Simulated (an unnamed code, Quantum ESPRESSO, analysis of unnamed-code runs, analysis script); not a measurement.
## AlP (F-43m):H_i (bond centre, by P), transition levels from a 54-atom cell (Quantum ESPRESSO)

At which Fermi levels does H_i (bond centre, by P) in AlP (F-43m) change its charge? Model: a cell of 54 host atoms with 1 H put in.

Program: Quantum ESPRESSO 7.5. Level of theory: Quantum ESPRESSO plane-wave DFT, PBEsol, GBRV 1.5 PBEsol potentials. Results are calculated unless marked as measured.

### Step 1. Starting point

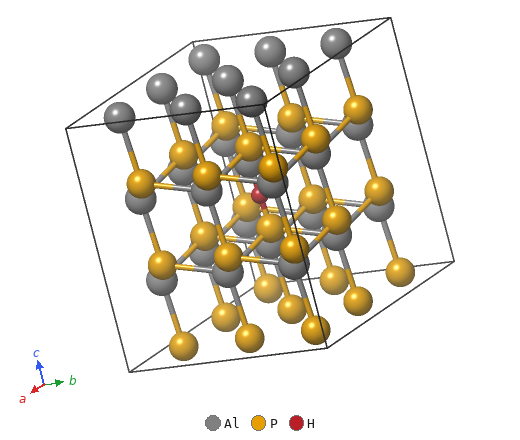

The starting structure, seen slightly off an axis (aluminium grey, phosphorus orange, hydrogen red).

The cell holds 55 atoms: 27 Al, 27 P and 1 H. Cell: a = 11.598 Å, b = 11.598 Å, c = 11.598 Å, α = 60.0°, β = 60.0°, γ = 60.0°. It derives from AlP (space group F-43m). Nearest the centre at fractional (0.375, 0.375, 0.542): H55 at 0.00 Å, Al29 at 1.18 Å, P28 at 1.18 Å, P30 at 2.98 Å, P24 at 2.98 Å, P12 at 2.98 Å, Al33 at 2.98 Å, Al45 at 2.98 Å.

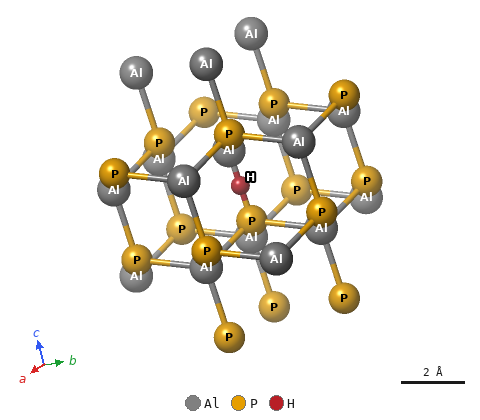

The atoms within 5 Å of the centre.

As a file:

```
CELL_PARAMETERS angstrom
0.00000 8.20136 8.20136
8.20136 0.00000 8.20136
8.20136 8.20136 0.00000
ATOMIC_POSITIONS crystal
Al 0.00000 0.00000 0.00000
P 0.08333 0.08333 0.08333
Al 0.00000 0.00000 0.33333
P 0.08333 0.08333 0.41667
Al 0.00000 0.00000 0.66667
P 0.08333 0.08333 0.75000
Al 0.00000 0.33333 0.00000
P 0.08333 0.41667 0.08333
Al 0.00000 0.33333 0.33333
P 0.08333 0.41667 0.41667
Al 0.00000 0.33333 0.66667
P 0.08333 0.41667 0.75000
Al 0.00000 0.66667 0.00000
P 0.08333 0.75000 0.08333
Al 0.00000 0.66667 0.33333
P 0.08333 0.75000 0.41667
Al 0.00000 0.66667 0.66667
P 0.08333 0.75000 0.75000
Al 0.33333 0.00000 0.00000
P 0.41667 0.08333 0.08333
Al 0.33333 0.00000 0.33333
P 0.41667 0.08333 0.41667
Al 0.33333 0.00000 0.66667
P 0.41667 0.08333 0.75000
Al 0.33333 0.33333 0.00000
P 0.41667 0.41667 0.08333
Al 0.33333 0.33333 0.33333
P 0.41667 0.41667 0.41667
Al 0.33333 0.33333 0.66667
P 0.41667 0.41667 0.75000
Al 0.33333 0.66667 0.00000
P 0.41667 0.75000 0.08333
Al 0.33333 0.66667 0.33333
P 0.41667 0.75000 0.41667
Al 0.33333 0.66667 0.66667
P 0.41667 0.75000 0.75000
Al 0.66667 0.00000 0.00000
P 0.75000 0.08333 0.08333
Al 0.66667 0.00000 0.33333
P 0.75000 0.08333 0.41667
Al 0.66667 0.00000 0.66667
P 0.75000 0.08333 0.75000
Al 0.66667 0.33333 0.00000
P 0.75000 0.41667 0.08333
Al 0.66667 0.33333 0.33333
P 0.75000 0.41667 0.41667
Al 0.66667 0.33333 0.66667
P 0.75000 0.41667 0.75000
Al 0.66667 0.66667 0.00000
P 0.75000 0.75000 0.08333
Al 0.66667 0.66667 0.33333
P 0.75000 0.75000 0.41667
Al 0.66667 0.66667 0.66667
P 0.75000 0.75000 0.75000
H 0.37500 0.37500 0.54167
```

Known beforehand: the electronic dielectric constant, 8.58, and the static one, 10.80, from a response run on this crystal (DFPT, PBEsol, ph.x of Quantum ESPRESSO) at that run's own cell.

The cell's shortest repeat is 11.6 Å.

### Step 2. Quantum ESPRESSO: the charge states

Each charge needs its own total energy at its own relaxed structure. Quantum ESPRESSO starts from the structures that the unnamed code relaxed in the same cell. A uniform background keeps charged cells neutral.

Method: Quantum ESPRESSO plane-wave DFT, PBEsol, GBRV 1.5 PBEsol potentials. One state in full; the table below says how the others differ.

pw.in

```
&CONTROL
  calculation = 'relax'
  prefix = 'pwscf'
  outdir = './tmp'
  pseudo_dir = './pseudo'
  tprnfor = .true.
  disk_io = 'low'
  nstep = 70
  forc_conv_thr = 0.00078
  etot_conv_thr = 0.0001
/
&SYSTEM
  ibrav = 0
  nat = 55
  ntyp = 3
  ecutwfc = 40
  ecutrho = 324
  nbnd = 113
  occupations = 'smearing'
  smearing = 'fd'
  degauss = 0.00073499
  tot_charge = -1
  nosym = .true.
/
&ELECTRONS
  conv_thr = 6d-08
  electron_maxstep = 100
  mixing_beta = 0.5
/
&IONS
  ion_dynamics = 'bfgs'
/
ATOMIC_SPECIES
Al    26.9815 al_pbesol_v1.uspp.F.UPF
P     30.9738 p_pbesol_v1.5.uspp.F.UPF
H      1.0080 h_pbesol_v1.4.uspp.F.UPF
CELL_PARAMETERS angstrom
   0.0000000000    8.2013632410    8.2013632410
   8.2013632410    0.0000000000    8.2013632410
   8.2013632410    8.2013632410    0.0000000000
ATOMIC_POSITIONS crystal
Al     0.0003615502    0.0002511083    0.0011176952
P      0.0837057153    0.0836017840    0.0833589587
[... 7 atom lines left out ...]
P      0.0843960861    0.4167049761    0.4161541655
Al     0.0002116997    0.3334611992    0.6659332058
P      0.0777925356    0.4225926530    0.7469583030
[... 9 atom lines left out ...]
P      0.4168055626    0.0843439259    0.4161474733
[... 1 atom line left out ...]
P      0.4227393951    0.0776728087    0.7469247874
[... 2 atom lines left out ...]
Al     0.3331956675    0.3331432730    0.3247703566
P      0.4257718395    0.4256936231    0.3895918606
Al     0.2910021756    0.2908482515    0.7920807789
P      0.4217248975    0.4216123609    0.7420765027
[... 2 atom lines left out ...]
Al     0.3341305320    0.6741211450    0.3257857964
[... 11 atom lines left out ...]
Al     0.6742111531    0.3340056834    0.3258741944
[... 9 atom lines left out ...]
H      0.3761984363    0.3764184086    0.5409766623
K_POINTS crystal
1
0.25 0.25 0.25 1.0
```

pp_potential.in

```
&INPUTPP
  prefix = 'pwscf'
  outdir = './tmp'
  filplot = 'potential.dat'
  plot_num = 11
/
&PLOT
  nfile = 1
  filepp(1) = 'potential.dat'
  iflag = 3
  output_format = 6
  fileout = 'potential.cube'
/
```

Started as:

```sh
$ OMP_NUM_THREADS=1 mpirun -n 4 pw.x -in pw.in > pw.out
$ OMP_NUM_THREADS=1 mpirun -n 4 pp.x -in pp_potential.in > pp_potential.out
```

What it wrote:

```text
[shortened: banners, details of potentials and solvers, and blank lines are left out]
     bravais-lattice index     =            0
     lattice parameter (alat)  =      21.9179  a.u.
     unit-cell volume          =    7445.3435 (a.u.)^3
     number of atoms/cell      =           55
     number of atomic types    =            3
     number of electrons       =       218.00
     number of Kohn-Sham states=          113
     kinetic-energy cutoff     =      40.0000  Ry
     charge density cutoff     =     324.0000  Ry
     scf convergence threshold =      6.0E-08
     mixing beta               =       0.5000
     number of iterations used =            8  plain     mixing
     energy convergence thresh.=      1.0E-04
     force convergence thresh. =      7.8E-04
     Exchange-correlation= SLA  PW   PSX  PSC
                           (   1   4  10   8   0   0   0)
     nstep                     =           70
     crystal axes: (cart. coord. in units of alat)
               a(1) = (   0.000000   0.707107   0.707107 )
               a(2) = (   0.707107   0.000000   0.707107 )
               a(3) = (   0.707107   0.707107   0.000000 )
     PseudoPot. # 1 for Al read from file:
     al_pbesol_v1.uspp.F.UPF
     Pseudo is Ultrasoft + core correction, Zval =  3.0
[...]
PseudoPot. # 2 for P  read from file:
     p_pbesol_v1.5.uspp.F.UPF
     Pseudo is Ultrasoft + core correction, Zval =  5.0
[...]
PseudoPot. # 3 for H  read from file:
     h_pbesol_v1.4.uspp.F.UPF
     Pseudo is Ultrasoft, Zval =  1.0
     atomic species   valence    mass     pseudopotential
[...]
Forces acting on atoms (cartesian axes, Ry/au):
     atom    1 type  1   force =     0.00000359    0.00000817    0.00001045
[...]
Total force =     0.002393     Total SCF correction =     0.000302
[...]
number of scf cycles    =   1
     number of bfgs steps    =   0
     energy             new  =    -600.3257625347 Ry
     new trust radius        =       0.0016298381 bohr
[...]
ATOMIC_POSITIONS (crystal)
Al               0.0003620352        0.0002512979        0.0011177375
[...]
Self-consistent Calculation
     iteration #  1     ecut=    40.00 Ry     beta= 0.50
     total energy              =    -600.32576604 Ry
     estimated scf accuracy    <       0.00000102 Ry
     iteration #  2     ecut=    40.00 Ry     beta= 0.50
     total energy              =    -600.32576622 Ry
     estimated scf accuracy    <       0.00000087 Ry
     iteration #  3     ecut=    40.00 Ry     beta= 0.50
[...]
k = 0.1768 0.1768 0.1768 ( 31782 PWs)   bands (ev):
    -6.5478  -5.9795  -5.7327  -5.5907  -5.5805  -5.4732  -5.3806  -5.3729
[...]
the Fermi energy is     6.5141 ev
!    total energy              =    -600.32576636 Ry
     estimated scf accuracy    <       0.00000004 Ry
[...]
convergence has been achieved in   3 iterations
     Forces acting on atoms (cartesian axes, Ry/au):
     atom    1 type  1   force =    -0.00000182    0.00000163    0.00000201
[...]
Total force =     0.000892     Total SCF correction =     0.000276
[...]
bfgs converged in   2 scf cycles and   1 bfgs steps
[...]
End of BFGS Geometry Optimization
     Final energy             =    -600.3257663566 Ry
[...]
ATOMIC_POSITIONS (crystal)
Al               0.0003620352        0.0002512979        0.0011177375
[...]
JOB DONE.
```

Run time: 2.5 min. Hardware: 4 MPI ranks of Arm Neoverse V1, shared host; peak memory 3.3 GiB; 9.9 min of CPU time.

The runs, on 4 MPI ranks of Arm Neoverse V1, shared host:

```
charge  moment held (μB)                      k-points   occupations    outcome  force calls  largest force component (eV/Å)     time
    −1           no spin        one point at (¼, ¼, ¼)  0.01 eV wide  converged            2                          0.0070  2.5 min
    −1           no spin  2×2×2 shifted by half a step  0.01 eV wide  converged            1                            0.22  6.2 min
    +1           no spin        one point at (¼, ¼, ¼)         fixed  converged            1                           0.017  1.9 min
    +1           no spin  2×2×2 shifted by half a step         fixed  converged            1                           0.073  5.7 min
     0                 1        one point at (¼, ¼, ¼)         fixed  converged            1                           0.015  3.9 min
     0                 1  2×2×2 shifted by half a step         fixed  converged            1                            0.15   11 min
```

### Step 3. Corrections and levels

A charged cell interacts with its periodic copies and the background. The energy of a point charge, screened by the host's static dielectric constant, removes the leading part. The potential at far atoms (Gaussian weight of 0.7 Å), less the host's and less the model's, gives a shift, which enters times the charge.

The host is the defect-free supercell at the same k-points; band edges come from the unit cell, dense mesh. Chemical potentials: Al (fcc), H (H2 molecule) and P (black phosphorus), in the same program.

Quantum ESPRESSO, by state, in eV:

```
charge  moment (μB)  energy over the host, electrons at the valence top  point-charge term  shift at far sites  its spread  correction
    −1            0                                             -12.210              0.186               0.048       0.012       0.138
    +1            0                                             -15.339              0.186              -0.007       0.009       0.179
     0            1                                             -13.754              0.000               0.017       0.006       0.000
```

Potentials at atomic sites for charge −1, some of the atoms:

```
atom  distance from the model charge, at the starting site (Å)  potential less the host's (eV)  point-charge model (eV)
 P28                                                     1.441                          -0.200                    0.558
 P12                                                     3.010                          -0.037                    0.093
Al45                                                     3.064                          -0.056                    0.086
 P22                                                     4.036                          -0.056                   -0.001
Al35                                                     4.044                          -0.030                   -0.001
 P40                                                     4.047                          -0.056                   -0.001
Al41                                                     4.058                          -0.036                   -0.002
Al19                                                     4.809                           0.061                   -0.034
Al15                                                     4.881                          -0.047                   -0.044
 P18                                                     4.887                          -0.013                   -0.044
 P32                                                     4.928                           0.072                   -0.037
Al49                                                     5.593                           0.024                   -0.056
  P8                                                     5.608                          -0.022                   -0.056
 P48                                                     6.221                          -0.011                   -0.058
 Al9                                                     6.226                          -0.021                   -0.058
 P38                                                     6.228                          -0.027                   -0.075
 P50                                                     6.235                          -0.024                   -0.075
 Al5                                                     6.793                          -0.020                   -0.068
```

Levels between the charges obtained, the lowest state of each, in eV from the valence top:

| level | corrected | uncorrected |
| --- | --- | --- |
| (+1/0) | 1.406 | 1.585 |
| (0/−1) | 1.682 | 1.544 |

Limit set by the element alone; other compounds of these elements are not counted. Chemical potentials from the elements' reference states: Al 0.00 eV, P -1.14 eV, H 0.00 eV. Formation energies (Al-rich), with the Fermi level at the valence top and at the conduction bottom (gap 1.45 eV):

| charge | at valence top (eV) | at conduction bottom (eV) | correction included (eV) |
| --- | --- | --- | --- |
| +1 | 0.43 | 1.88 | 0.18 |
| 0 | 1.84 | 1.84 | 0.00 |
| −1 | 3.52 | 2.07 | 0.14 |

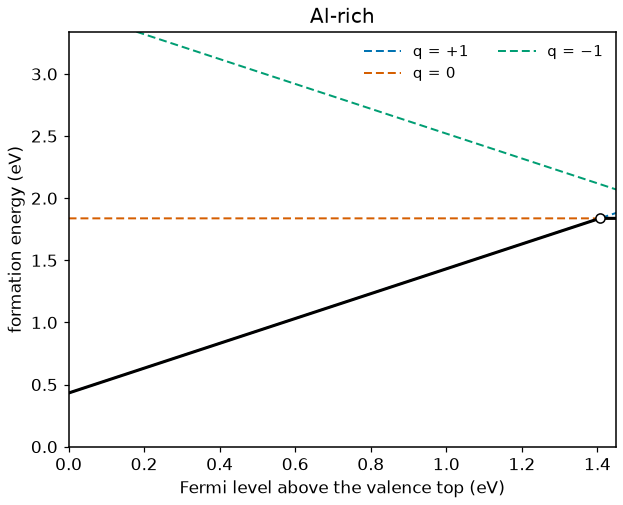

Formation energy against Fermi level; the thick line follows the lowest charge state and circles mark the transition levels.

Limit set by the element alone; other compounds of these elements are not counted. Chemical potentials from the elements' reference states: P 0.00 eV, Al -1.14 eV, H 0.00 eV. Formation energy by charge state (P-rich; gap 1.45 eV):

```
charge  at valence top (eV)  at conduction bottom (eV)  correction included (eV)
    +1                 0.43                       1.88                      0.18
     0                 1.84                       1.84                      0.00
    −1                 3.52                       2.07                      0.14
```

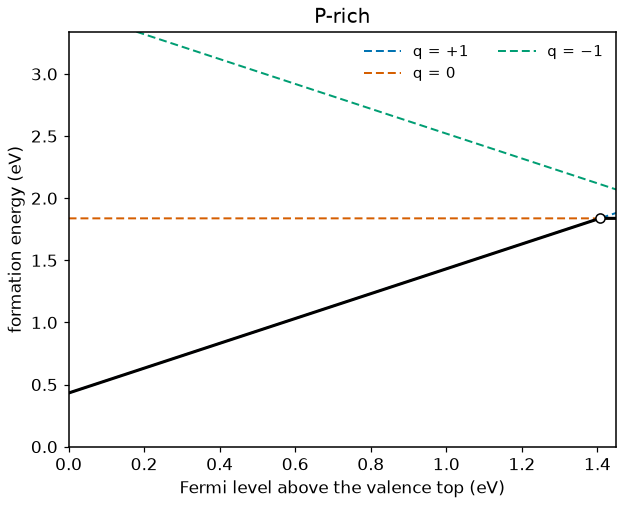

Formation energy against Fermi level; the thick line follows the lowest charge state and circles mark the transition levels.

### Step 4. Outcome

```json
{
 "gap of the host": "1.45 eV",
 "formation energy at charge plus 1, Fermi level at the valence top, the exchanged atoms from their elements": "0.43 eV",
 "formation energy at charge 0, Fermi level at the valence top, the exchanged atoms from their elements": "1.84 eV"
}
```

**Reading.** With Quantum ESPRESSO, H_i (bond centre, by P) has (+1/0) at 1.41 eV from the valence top, in doubt (see the remarks), in a gap of 1.45 eV (charges −1 to +1 were run). The largest correction, 0.179 eV at charge +1, is 0.186 eV from the point charge and -0.007 eV from the shift. Of the steps between neighbouring charges, (0/−1) (1.68 eV) lies outside the gap. Where such a step puts a carrier into a host band, it costs more at these k-points than at the band edge (no band-filling term is applied), and its value means little; where the carrier stays bound, the too small gap or a large relaxation puts the step outside. (+1/0) stands at 1.41 eV corrected and at 1.57 eV with the shift of the neutral cell alone; the second value is within 0.25 eV of a band edge or past it. The correction assumes a bound carrier. (+1/0) lies within 0.15 eV of a band edge, inside the error of the method. The largest move off an ideal site is 0.5 Å at charge +1 and 1.2 Å at −1; each charge was relaxed from one start, so a lower structure may have been missed. At the relaxations' single k-point the defect-free supercell missed the unit cell's energy by 0.09 eV an atom, so the energies were taken again on a 2×2×2 mesh, where forces reach 0.22 eV/Å: the structures are not quite minima there. The foreign element is taken from its own standard phase; compounds that it forms with the host's elements would lower its chemical potential, for oxides and fluorides by several eV, and raise these energies as much. The elemental reference is the H2 molecule, taken at 0 K, with no correction of the binding and no zero-point energy. Keep in mind: PBEsol makes the gap too small and tends to spread out bound carriers; force components of up to 0.22 eV/Å remain in a run at the final settings.

[Logs are printed without paths, hosts, clocks, repeated set-up lines and the standing remarks that a program may print on its own settings, such as how far it seeks lower states.]

[Hosts, paths, dates, database ids (printed as entryN), source tags and the programs' standing remarks are cut or masked in the printed files.]

[Where a table of states has a column of steps, it counts the stored structures, which are thinned; the runs took as many ionic steps or more.]

[For some hosts the program warned that the k-mesh of the response run may be too coarse for force constants and the static dielectric constant; such warnings are not shown here.]
